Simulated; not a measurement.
# V_Cd (−1) in a 72-atom cell of CdS (P6_3mc)

Aim: the structure, spin and electronic states of V_Cd in CdS (P6_3mc) with charge −1. The model is a cell of 72 host atoms with 1 Cd taken out.

Calculated with an electronic-structure code; plane-wave PAW DFT, r2SCAN; relaxation and single points of a defect supercell at fixed charge in a uniform background.

**1. The starting structure**

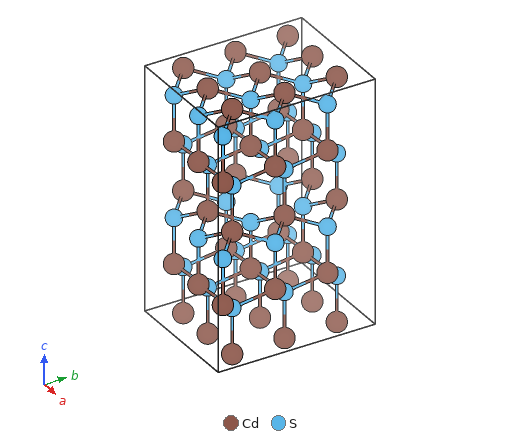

Start, viewed slightly off an axis; cadmium brown, sulfur blue. Some periodic images of atoms are drawn too.

The cell holds 71 atoms: 35 Cd and 36 S. Its edges and angles: a = 12.492 Å, b = 12.492 Å, c = 13.535 Å, α = 90.0°, β = 90.0°, γ = 120.0°. It derives from CdS (space group P6_3mc). Nearest the centre at fractional (0.444, 0.556, 0.500): S11 at 2.54 Å, S42 at 2.54 Å, S35 at 2.54 Å, S39 at 2.55 Å, Cd40 at 4.15 Å, Cd9 at 4.15 Å, Cd13 at 4.15 Å, Cd44 at 4.15 Å. The cell carries charge −1.

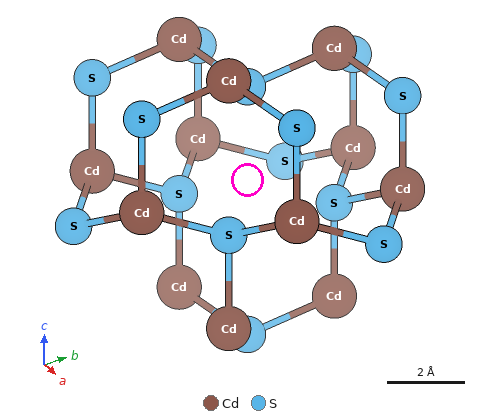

The atoms within 5 Å of the centre. A ring marks the centre wherever it is empty.

As a file:

```xyz
71
Lattice="12.4917 0.0000 0.0000 -6.2458 10.8181 0.0000 0.0000 0.0000 13.5350" Properties=species:S:1:pos:R:3 pbc="T T T"
Cd    2.0819    1.2020    3.3845
Cd    0.0000    2.4040    0.0007
S     2.0819    1.2020    5.9344
S     0.0000    2.4040    2.5506
Cd    2.0819    1.2020   10.1520
Cd    0.0000    2.4040    6.7682
S     2.0819    1.2020   12.7019
S     0.0000    2.4040    9.3181
Cd    0.0000    4.8080    3.3845
Cd   -2.0819    6.0101    0.0007
S     0.0000    4.8080    5.9344
S    -2.0819    6.0101    2.5506
Cd    0.0000    4.8080   10.1520
Cd   -2.0819    6.0101    6.7682
S     0.0000    4.8080   12.7019
S    -2.0819    6.0101    9.3181
Cd   -2.0819    8.4141    3.3845
Cd   -4.1639    9.6161    0.0007
S    -2.0819    8.4141    5.9344
S    -4.1639    9.6161    2.5506
Cd   -2.0819    8.4141   10.1520
Cd   -4.1639    9.6161    6.7682
S    -2.0819    8.4141   12.7019
S    -4.1639    9.6161    9.3181
Cd    6.2458    1.2020    3.3845
Cd    4.1639    2.4040    0.0007
S     6.2458    1.2020    5.9344
S     4.1639    2.4040    2.5506
Cd    6.2458    1.2020   10.1520
Cd    4.1639    2.4040    6.7682
S     6.2458    1.2020   12.7019
S     4.1639    2.4040    9.3181
Cd    4.1639    4.8080    3.3845
Cd    2.0819    6.0101    0.0007
S     4.1639    4.8080    5.9344
S     2.0819    6.0101    2.5506
Cd    4.1639    4.8080   10.1520
S     4.1639    4.8080   12.7019
S     2.0819    6.0101    9.3181
Cd    2.0819    8.4141    3.3845
Cd    0.0000    9.6161    0.0007
S     2.0819    8.4141    5.9344
S     0.0000    9.6161    2.5506
Cd    2.0819    8.4141   10.1520
Cd    0.0000    9.6161    6.7682
S     2.0819    8.4141   12.7019
S     0.0000    9.6161    9.3181
Cd   10.4097    1.2020    3.3845
Cd    8.3278    2.4040    0.0007
S    10.4097    1.2020    5.9344
S     8.3278    2.4040    2.5506
Cd   10.4097    1.2020   10.1520
Cd    8.3278    2.4040    6.7682
S    10.4097    1.2020   12.7019
S     8.3278    2.4040    9.3181
Cd    8.3278    4.8080    3.3845
Cd    6.2458    6.0101    0.0007
S     8.3278    4.8080    5.9344
S     6.2458    6.0101    2.5506
Cd    8.3278    4.8080   10.1520
Cd    6.2458    6.0101    6.7682
S     8.3278    4.8080   12.7019
S     6.2458    6.0101    9.3181
Cd    6.2458    8.4141    3.3845
Cd    4.1639    9.6161    0.0007
S     6.2458    8.4141    5.9344
S     4.1639    9.6161    2.5506
Cd    6.2458    8.4141   10.1520
Cd    4.1639    9.6161    6.7682
S     6.2458    8.4141   12.7019
S     4.1639    9.6161    9.3181
```

Screening for the image-charge correction: ε∞ = (6.29, 6.29, 6.38), ε0 = (9.82, 9.82, 10.49), computed on the host (DFPT, PBEsol, on the r2SCAN cell), and a cell off the functional's own equilibrium shifts the ionic part.

The cell's shortest repeat is 12.5 Å.

Spin is on, and the cell's moment is fixed at 1 μB.

**2. Relaxing the atoms, r2SCAN**

Random displacements of about 0.05 Å break the site symmetry at the start, so that the relaxation can reach a distorted minimum if there is one. Forces are taken at one point at (¼, ¼, ¼). The cell holds 1 electron more than the neutral one, with a uniform background that keeps it neutral on the whole. The electron count is odd, so at least one spin is unpaired; this run locks the moment at 1 μB.

The input, qm1_M1.relax/input.yaml:

```yaml
crystal:
  lattice:
    - [4.16389211, -3.0e-08, 0.0]
    - [-2.08194603, 3.60603636, 0.0]
    - [0.0, 0.0, 6.76750658]
  atoms:
    - { symbol: Cd, position: [0.66666667, 0.33333333, 0.50010523] }
    - { symbol: Cd, position: [0.33333333, 0.66666667, 0.00010523] }
    - { symbol: S, position: [0.66666667, 0.33333333, 0.87689477] }
    - { symbol: S, position: [0.33333333, 0.66666667, 0.37689477] }
  supercell: [3, 3, 2]
  defects: [{ vacancy: 37 }]
total_charge: -1
basis:
  ecutwfc: 500
  xc_grid: 2
hamiltonian:
  xc: r2scan
  pseudopotentials: { kind: paw, paw: { folder: soft_1 } }
kpoints:
  mp_grid: { grid: [1, 1, 1], shift: [0.25, 0.25, 0.25] }
magnetization:
  spin_polarized: true
  initial_magnetization: 1
  spin_locking: { lock_magnetization: hard }
scf:
  occupations: { method: fixed }
  max_iter: 80
output:
  forces: true
  charged_corrections: { epsilon: [6.29, 6.29, 6.38], static_epsilon: [9.82, 9.82, 10.49] }
relax:
  f_tol: 0.02
  max_steps: 80
  random_displacement: { amplitude: 0.05, seed: 6029 }
checkpoint:
  write: "../qm1_M1.relax.run"
  compress: false
  write_wavefunctions: true
  write_every: 100000
```

On the command line:

```
$ dft run input.yaml --threads 6 --pin off --max-ram 37683MiB --backend cuda --events-out ev --progress --plain --runs-dir out
```

Numbers of over 12 decimals in the logs are rounded to 6 here.

Log:

```text
[... repeated set-up lines and file paths are left out, and long positions are rounded to six places ...]
Warning: This run holds its total moment fixed (magnetization.spin_locking.lock_magnetization: hard) and mixes its density by anderson or broyden (scf.mixing.algorithm, typed or taken by auto). [...]
Engine: dft, x86_64-unknown-linux-gnu
Pseudopotentials: kind: paw
Pseudopotential: Cd, paw, valence charge 20, recommended cutoff 500 eV (meta_gga), soft_1/Cd.paw
Pseudopotential: S, paw, valence charge 6, recommended cutoff 500 eV (meta_gga), soft_1/S.paw
Functional definition: r2SCAN
  parameter k0 = 0.174
  parameter k1 = 0.065
  parameter a1 = 4.9479
  exchange = r2scan_x(k0 = k0, k1 = k1, a1 = a1)
  correlation = r2scan_c
device memory: the entry about to start is reckoned to put 13.5 GiB on a device that reports 39.4 GiB free
GPU FFT provider: cuFFT
GPU libraries: cuBLAS 13.8.2, cuFFT 12.4.0, cuSOLVER 12.3.4
Crystal: 71 atoms, lattice volume = 1829.072 Å³
Basis set: ecut = 500 eV, 46549 PW (Γ), exchange–correlation on 192×192×200 points (8 copies of the dense FFT grid, shifted against one another)
Bands: 551, of which v1, the nominal top of the filled ones, is band 459 counted from 1 (458 counted from 0)
Symmetry: 1 space group operations
k-points: 1
Non-local potential: Cd, projectors of the file, l = 0: 3, l = 1: 2, l = 2: 2, l = 3: 1
Non-local potential: S, projectors of the file, l = 0: 2, l = 1: 2, l = 2: 1
PAW form: soft (Blöchl's): semilocal exchange-correlation on the pseudo side does not see the compensation charge
PAW frozen core: Cd, regenerated for the run's functional (the file was generated under x = pbe(κ = 0.804, μ = 0.219515), c = pbe(β = 0.066725))
PAW frozen core: S, regenerated for the run's functional (the file was generated under x = pbe(κ = 0.804, μ = 0.219515), c = pbe(β = 0.066725))
PAW one-centre angular grid: Cd, 590 points (default); XC on 160 Gauss nodes
PAW one-centre angular grid: S, 302 points (default); XC on 160 Gauss nodes
Initial density: superposition of atomic densities (chi_scale 0.1, normalization cell, long waves kept (reshape's long-wave potential 0.18 eV rms))
Starting moments: Σ|m| = 1 μB on 71 of 71 sites
Initial wavefunctions: pseudopotential atomic-orbital guess
GPU buffer pool allocated for 921600 grid points (all kernels)
GPU transforms: local potential and band sums: pruned to the plane-wave sphere, on 96×96×100
Functional: x = r2scan, c = r2scan; τ floored in thin density (d = 2e-4 eV/Å³)
iter 1 solved again at ethr=1.30e-3 eV; its pass at ethr=3.10e-3 eV (dr2=1.19e1 eV) is discarded
SCF iter   1: F=—  HF=-322044.094062 eV  |F-HF|=—  |Δ(HF+E_count)|=         —  Δρ=1.46e-2 (↑1.42e-2 ↓1.46e-2)  dr2=1.19e1  dr2_τ=1.59e-1  dr2_m=5.33e-2  M=1.000 μB ∫|m|=1.068 μB  β_m=1.20  ethr=1.30e-3  ⟨swp⟩=1.0  Hψ=4386  notcnv=0  defer=176
preconditioner: auto → Resta (q_TF=auto, 2.432 Å⁻¹)  ε∞=4.3  [insulator: Δε(μ)=0.110 eV  Ē_g=12.083 eV  n_scr=442 (ndim 8)  ℏωp=21.9 eV  f_vac=0.086  ε∞_Penn≈4.3]
spin=Collinear: Resta preconditioning applied to the charge; magnetization (m = ρ↑ − ρ↓) channel mixes plain (no charge-response kernel on spin).
SCF iter   2: F=—  HF=-322044.491720 eV  |F-HF|=—  |Δ(HF+E_count)|=   3.98e-1  Δρ=1.02e-2 (↑1.02e-2 ↓1.02e-2)  dr2=6.04e0  dr2_τ=9.66e-2  dr2_m=1.87e-3  M=1.000 μB ∫|m|=1.186 μB  β_m=1.20  ethr=1.30e-3  ⟨swp⟩=2.0  Hψ=1503  notcnv=0  defer=180  κ⁻¹=1.0e0(r=1)
SCF iter   3: F=—  HF=-322045.071577 eV  |F-HF|=—  |Δ(HF+E_count)|=   5.80e-1  Δρ=4.24e-3 (↑4.09e-3 ↓4.24e-3)  dr2=1.02e0  dr2_τ=8.89e-3  dr2_m=1.30e-2  M=1.000 μB ∫|m|=1.254 μB  β_m=1.20  ethr=6.59e-4  ⟨swp⟩=3.5  Hψ=1824  notcnv=0  defer=181  κ⁻¹=9.1e-2(r=2)
SCF iter   4: F=—  HF=-322045.257743 eV  |F-HF|=—  |Δ(HF+E_count)|=   1.86e-1  Δρ=3.38e-3 (↑2.16e-3 ↓3.38e-3)  dr2=8.06e-1  dr2_τ=3.59e-3  dr2_m=2.34e-2  M=1.000 μB ∫|m|=1.220 μB  β_m=1.20  ethr=1.12e-4  ⟨swp⟩=2.0  Hψ=1652  notcnv=0  defer=181  κ⁻¹=5.2e-2(r=3)
SCF iter   5: F=—  HF=-322045.266586 eV  |F-HF|=—  |Δ(HF+E_count)|=   8.84e-3  Δρ=3.18e-3 (↑2.02e-3 ↓3.18e-3)  dr2=7.90e-1  dr2_τ=2.93e-3  dr2_m=1.88e-2  M=1.000 μB ∫|m|=1.216 μB  β_m=1.20  ethr=8.79e-5  ⟨swp⟩=2.0  Hψ=1212  notcnv=0  defer=179  κ⁻¹=8.4e-3(r=4)
SCF iter   6: F=—  HF=-322045.270094 eV  |F-HF|=—  |Δ(HF+E_count)|=   3.51e-3  Δρ=2.70e-3 (↑1.84e-3 ↓2.70e-3)  dr2=5.84e-1  dr2_τ=1.98e-3  dr2_m=1.04e-2  M=1.000 μB ∫|m|=1.200 μB  β_m=1.20  ethr=8.62e-5  ⟨swp⟩=2.0  Hψ=1497  notcnv=0  defer=177  κ⁻¹=1.2e-3(r=5)
SCF iter   7: F=—  HF=-322045.260277 eV  |F-HF|=—  |Δ(HF+E_count)|=   9.82e-3  Δρ=2.45e-3 (↑1.51e-3 ↓2.45e-3)  dr2=4.37e-1  dr2_τ=2.44e-3  dr2_m=1.75e-2  M=1.000 μB ∫|m|=1.203 μB  β_m=1.20  ethr=6.36e-5  ⟨swp⟩=2.0  Hψ=1651  notcnv=0  defer=181  κ⁻¹=1.0e-3(r=6)
SCF iter   8: F=—  HF=-322045.374454 eV  |F-HF|=—  |Δ(HF+E_count)|=   1.14e-1  Δρ=4.66e-3 (↑6.02e-4 ↓4.66e-3)  dr2=1.33e0  dr2_τ=8.28e-3  dr2_m=9.18e-2  M=1.000 μB ∫|m|=1.241 μB  β_m=1.20  ethr=4.76e-5  ⟨swp⟩=3.0  Hψ=1520  notcnv=0  defer=181  κ⁻¹=8.5e-4(r=7)
SCF iter   9: F=—  HF=-322045.359967 eV  |F-HF|=—  |Δ(HF+E_count)|=   1.45e-2  Δρ=3.76e-3 (↑4.81e-4 ↓3.76e-3)  dr2=8.76e-1  dr2_τ=5.22e-3  dr2_m=5.86e-2  M=1.000 μB ∫|m|=1.216 μB  β_m=1.20  ethr=4.76e-5  ⟨swp⟩=2.0  Hψ=1652  notcnv=0  defer=181  κ⁻¹=4.2e-4(r=8)
SCF iter  10: F=—  HF=-322045.341972 eV  |F-HF|=—  |Δ(HF+E_count)|=   1.80e-2  Δρ=2.83e-3 (↑4.84e-4 ↓2.83e-3)  dr2=5.00e-1  dr2_τ=2.95e-3  dr2_m=3.27e-2  M=1.000 μB ∫|m|=1.196 μB  β_m=1.20  ethr=4.76e-5  ⟨swp⟩=2.0  Hψ=1499  notcnv=0  defer=180  κ⁻¹=2.7e-4(r=8)
SCF iter  11: F=—  HF=-322045.330367 eV  |F-HF|=—  |Δ(HF+E_count)|=   1.16e-2  Δρ=2.06e-3 (↑4.41e-4 ↓2.06e-3)  dr2=2.67e-1  dr2_τ=1.54e-3  dr2_m=1.71e-2  M=1.000 μB ∫|m|=1.185 μB  β_m=1.20  ethr=4.76e-5  ⟨swp⟩=2.0  Hψ=1502  notcnv=0  defer=180  κ⁻¹=3.7e-4(r=8)
SCF iter  12: F=—  HF=-322045.300169 eV  |F-HF|=—  |Δ(HF+E_count)|=   3.02e-2  Δρ=1.44e-3 (↑2.86e-4 ↓1.44e-3)  dr2=1.29e-1  dr2_τ=7.14e-4  dr2_m=8.56e-3  M=1.000 μB ∫|m|=1.188 μB  β_m=1.20  ethr=2.91e-5  ⟨swp⟩=2.0  Hψ=1652  notcnv=0  defer=181  κ⁻¹=2.8e-4(r=8)
SCF iter  13: F=—  HF=-322045.307353 eV  |F-HF|=—  |Δ(HF+E_count)|=   7.18e-3  Δρ=4.95e-4 (↑2.04e-4 ↓4.95e-4)  dr2=1.51e-2  dr2_τ=9.68e-5  dr2_m=8.90e-4  M=1.000 μB ∫|m|=1.179 μB  β_m=1.20  ethr=1.41e-5  ⟨swp⟩=2.0  Hψ=1500  notcnv=0  defer=181  κ⁻¹=3.0e-4(r=8)
SCF iter  14: F=—  HF=-322045.295040 eV  |F-HF|=—  |Δ(HF+E_count)|=   1.23e-2  Δρ=1.17e-4 (↑8.67e-5 ↓1.17e-4)  dr2=8.96e-4  dr2_τ=6.02e-6  dr2_m=2.79e-5  M=1.000 μB ∫|m|=1.181 μB  β_m=1.20  ethr=1.64e-6  ⟨swp⟩=2.0  Hψ=1650  notcnv=0  defer=181  κ⁻¹=6.0e-5(r=8)
[...]
SCF iter  11: F=—  HF=-322046.056820 eV  |F-HF|=—  |Δ(HF+E_count)|=   2.07e-7  Δρ=3.67e-6 (↑3.36e-6 ↓3.67e-6)  dr2=7.58e-7  dr2_τ=9.28e-9  dr2_m=2.61e-8  M=1.000 μB ∫|m|=1.184 μB  β_m=1.20  ethr=5.31e-10  ⟨swp⟩=2.0  Hψ=1500  notcnv=0  defer=176  κ⁻¹=2.9e-6(r=8)
SCF iter  12: F=—  HF=-322046.056821 eV  |F-HF|=—  |Δ(HF+E_count)|=   2.36e-7  Δρ=2.43e-6 (↑2.43e-6 ↓2.43e-6)  dr2=2.21e-7  dr2_τ=4.58e-9  dr2_m=5.21e-9  M=1.000 μB ∫|m|=1.184 μB  β_m=1.20  ethr=8.26e-11  ⟨swp⟩=2.5  Hψ=1505  notcnv=0  defer=176  κ⁻¹=2.7e-6(r=8)
SCF iter  13: F=—  HF=-322046.056821 eV  |F-HF|=—  |Δ(HF+E_count)|=   1.09e-7  Δρ=2.57e-6 (↑1.33e-6 ↓2.57e-6)  dr2=3.47e-7  dr2_τ=2.60e-9  dr2_m=1.94e-8  M=1.000 μB ∫|m|=1.184 μB  β_m=1.20  ethr=1.09e-11  ⟨swp⟩=4.0  Hψ=3238  notcnv=0  κ⁻¹=5.4e-6(r=8)
SCF iter  14: F=—  HF=-322046.056821 eV  |F-HF|=—  |Δ(HF+E_count)|=   3.44e-8  Δρ=1.20e-6 (↑4.71e-7 ↓1.20e-6)  dr2=8.69e-8  dr2_τ=5.99e-10  dr2_m=5.56e-9  M=1.000 μB ∫|m|=1.184 μB  β_m=1.20  ethr=1.09e-11  ⟨swp⟩=2.0  Hψ=3085  notcnv=0  κ⁻¹=1.1e-6(r=8)
SCF iter  15: F=—  HF=-322046.056821 eV  |F-HF|=—  |Δ(HF+E_count)|=   5.01e-9  Δρ=6.38e-7 (↑2.54e-7 ↓6.38e-7)  dr2=2.61e-8  dr2_τ=1.60e-10  dr2_m=1.54e-9  M=1.000 μB ∫|m|=1.184 μB  β_m=1.20  ethr=9.48e-12  ⟨swp⟩=3.0  Hψ=2559  notcnv=0  κ⁻¹=4.0e-6(r=8)
SCF iter  16: F=-322046.056821 eV  HF=-322046.056821 eV  |F-HF|=9.72e-9  |Δ(HF+E_count)|=   3.43e-9  Δρ=4.80e-7 (↑1.61e-7 ↓4.80e-7)  dr2=1.34e-8  dr2_τ=9.62e-11  dr2_m=8.85e-10  M=1.000 μB ∫|m|=1.184 μB  ethr=2.84e-12  ⟨swp⟩=3.0  Hψ=2601  notcnv=0
SCF 6 converged in 16 iterations: F = -322046.056821 eV  dr2 = 1.34e-8
relax step   6: F+E_penalty+E_count = -322046.05682064 eV  Δ(F+E_penalty+E_count) = -6.449e-4 eV  max|allowed force component| = 7.590e-3 eV/Å  Δτ_max = 0.0189 Å  (16 SCF iters, accepted)
NSCF: frozen V_eff on 1 k-points
the band table was solved once a step of the walk had ended and its energy, with any forces and stress, was formed, with the checks that follow a solve (5526 applications of the Hamiltonian). They found nothing against the state; [...]
iter 1 solved again at ethr=1.48e-12 eV; its pass at ethr=3.10e-3 eV (dr2=1.36e-8 eV) is discarded
SCF iter   1: F=—  HF=-322046.056821 eV  |F-HF|=—  |Δ(HF+E_count)|=         —  Δρ=4.79e-7 (↑1.61e-7 ↓4.79e-7)  dr2=1.34e-8  dr2_τ=9.64e-11  dr2_m=8.77e-10  M=1.000 μB ∫|m|=1.184 μB  β_m=1.20  ethr=1.48e-12  ⟨swp⟩=2.0  Hψ=3977  notcnv=0
SCF iter   2: F=-322046.056821 eV  HF=-322046.056821 eV  |F-HF|=2.22e-8  |Δ(HF+E_count)|=  2.33e-10  Δρ=5.60e-7 (↑1.87e-7 ↓5.60e-7)  dr2=2.87e-8  dr2_τ=5.76e-11  dr2_m=7.13e-10  M=1.000 μB ∫|m|=1.184 μB  ethr=1.47e-12  ⟨swp⟩=3.0  Hψ=2321  notcnv=0
SCF 7 converged in 2 iterations: F = -322046.056821 eV  dr2 = 2.87e-8
NSCF: frozen V_eff on 1 k-points
the band table was solved once a step of the walk had ended and its energy, with any forces and stress, was formed, with the checks that follow a solve (3932 applications of the Hamiltonian). They found nothing against the state; [...]
SCF converged after 2 iterations
Stability not checked: this state was not tested for a lower state beside it, because the mixer in use, unlike msr1, does not test its closes by its own steps (another_mixer; see scf.mixing.algorithm and scf.lower_state_search)
Magnetization: 1.0000 μB (459.0000 up, 458.0000 down)
Absolute magnetization: 1.1857 μB (∫|ρ↑−ρ↓|, with the PAW one-centre terms)
Spin contamination: 0.0038 ħ² per cell (⟨S²⟩ above its minimum at these occupations)
Per-site moments (μB) at R_I (Å): [(0.000154666, 1.051760), (0.000152262, 1.046404), (0.00472646, 1.047878), [... 68 left out ...]
Free energy (F): -322046.056821 eV
Harris-Foulkes:  -322046.056821 eV  (|F-HF|=2.22e-8)
Internal energy: -322046.056821 eV  (E = F + TS)
E sigma→0 (E₀):  -322046.056821 eV
Fermi energy:    6.080188 (↑ 6.002009, ↓ 6.080188) eV
--- Per-component energies (eV) ---
  E_band       = -19139.477112
  E_kinetic    = 19203.144923
  E_local      = -145354.400752  (includes V_loc(G=0)·N_el)
  E_nonlocal   = 5490.585786
  E_hartree    = 66139.394487
  E_xc         = -8220.120799
  E_vxc        = -10783.886499  (∫ρ·V_xc dr)
  E_paw        = -166480.621166  (= ΣΔE_a)
  E_vpaw       = -20646.505738  (= ΣTr[D̂ρ^β])
  E_aug_tail   = 0.000363  (compensation charges beyond the density's cutoff)
  E_vtau       = 672.797041  (kinetic-family band-sum trace: ∫τ·v_τ [+ j·A + Jᵃ·Aᵃ] dr)
  E_ewald      = -92800.321294
  E_core_change = -23.718368  (= ΣΔE_core)
  E_smearing   = -0.000000  (= −TS)
  E_closure    = 0.000000  (closes the sum)
  E_deformation_potential = -12.259135  (in the stress; not in F)
  Σ components = -322046.056821   (vs F -322046.056821, Δ=0.00e0)
--- Forces (eV/Å), atoms counted from 1 ---
  atom   1  Cd     0.00241077     0.00239526    -0.00091990
  atom   2  Cd     0.00049307    -0.00019644    -0.00175541
  [... 6 atoms left out ...]
  atom   9  Cd    -0.00624143    -0.00554080     0.00098218
  [... 1 atom left out ...]
  atom  11  S      0.00007645     0.00117675    -0.00233415
  [... 1 atom left out ...]
  atom  13  Cd     0.00430377    -0.00098155    -0.00209710
  [... 19 atoms left out ...]
  atom  33  Cd    -0.00657424     0.00325546    -0.00413463
  [... 1 atom left out ...]
  atom  35  S      0.00453644    -0.00063475    -0.00109344
  [... 1 atom left out ...]
  atom  37  Cd    -0.00683323     0.00527777     0.00064592
  [... 1 atom left out ...]
  atom  39  S      0.00497575    -0.00551900     0.00579267
  atom  40  Cd     0.00039699     0.00613955     0.00181414
  [... 1 atom left out ...]
  atom  42  S     -0.00013037     0.00033818    -0.00365157
  [... 1 atom left out ...]
  atom  44  Cd     0.00063470     0.00113680    -0.00211796
  [... 27 atoms left out ...]
  max |Σ_I F_I| component: 2.68e-2 eV/Å
--- Charged-cell corrections in eV (Makov–Payne, q = -1.000 e, ε = [9.820, 9.820, 10.490]) ---
  F (periodic)     = -322046.056821  (uncorrected; the corrections below are reported, never added to it)
  E_corr1          = +0.166944  (monopole, q²α_M/2ε̄L, of the cell on which ε is isotropic)
  F Makov-Payne    = -322045.889876  (F + E_corr1; no measured alignment; for a localised charge, not one spread in a band: unchecked)
  no potential alignment in this run, which stands beside a crystal: run the host's input off dft write-host-input, and read the two finished runs by dft place-levels (neither reads a slab, a wire or a sheet, whose cell leaves a vacuum)
--- Band table (eV) ---
  k-point 0 ↑: bands = ["-98.0559", "-98.0539", "-98.0495", "-98.0473", [... 543 left out ...] "13.5329", "13.5507", "13.5632", "13.6077"]
  k-point 0 ↓: bands = ["-98.0540", "-98.0537", "-98.0479", "-98.0472", [... 543 left out ...] "13.5393", "13.5564", "13.5711", "13.6150"]
--- Relaxed structure (6 steps of the walk, 6 accepted, 0 SCFs on fresh bases) ---
  F+E_penalty+E_count = -322046.05682064 eV   max|allowed force component| = 7.590e-3 eV/Å
  atoms:
    - { symbol: Cd, position: [0.222005, 0.110958, 0.250204] }
    - { symbol: Cd, position: [0.111058, 0.224066, -0.000794] }
    [... 6 atoms left out ...]
    - { symbol: Cd, position: [0.224784, 0.444845, 0.256277] }
    [... 1 atom left out ...]
    - { symbol: S, position: [0.231343, 0.449418, 0.440401] }
    [... 1 atom left out ...]
    - { symbol: Cd, position: [0.233346, 0.449535, 0.744821] }
    [... 19 atoms left out ...]
    - { symbol: Cd, position: [0.554636, 0.444762, 0.252565] }
    [... 1 atom left out ...]
    - { symbol: S, position: [0.554401, 0.444664, 0.437853] }
    [... 1 atom left out ...]
    - { symbol: Cd, position: [0.550603, 0.449476, 0.745314] }
    [... 1 atom left out ...]
    - { symbol: S, position: [0.444935, 0.555861, 0.674301] }
    - { symbol: Cd, position: [0.554743, 0.774399, 0.255660] }
    [... 1 atom left out ...]
    - { symbol: S, position: [0.551239, 0.770401, 0.440155] }
    [... 1 atom left out ...]
    - { symbol: Cd, position: [0.550789, 0.766935, 0.745445] }
    [... 27 atoms left out ...]
```

Wall time 44 s (1 × NVIDIA H100 80GB HBM3 with 6 threads of AMD EPYC 7R13 (Zen 3), shared host); peak memory 4.7 GiB.

[end of part 1 of 2]

[Logs are printed without paths, hosts, clocks, repeated set-up lines and the standing remarks that a program may print on its own settings, such as how far it seeks lower states.]

[Hosts, paths, dates, database ids (printed as entryN), source tags and the programs' standing remarks are cut or masked in the printed files.]

[A defect's name tells the site on which it was built; relaxed atoms can leave that site.]

[For some hosts the program warned that the k-mesh of the response run may be too coarse for force constants and the static dielectric constant; such warnings are not shown here.]
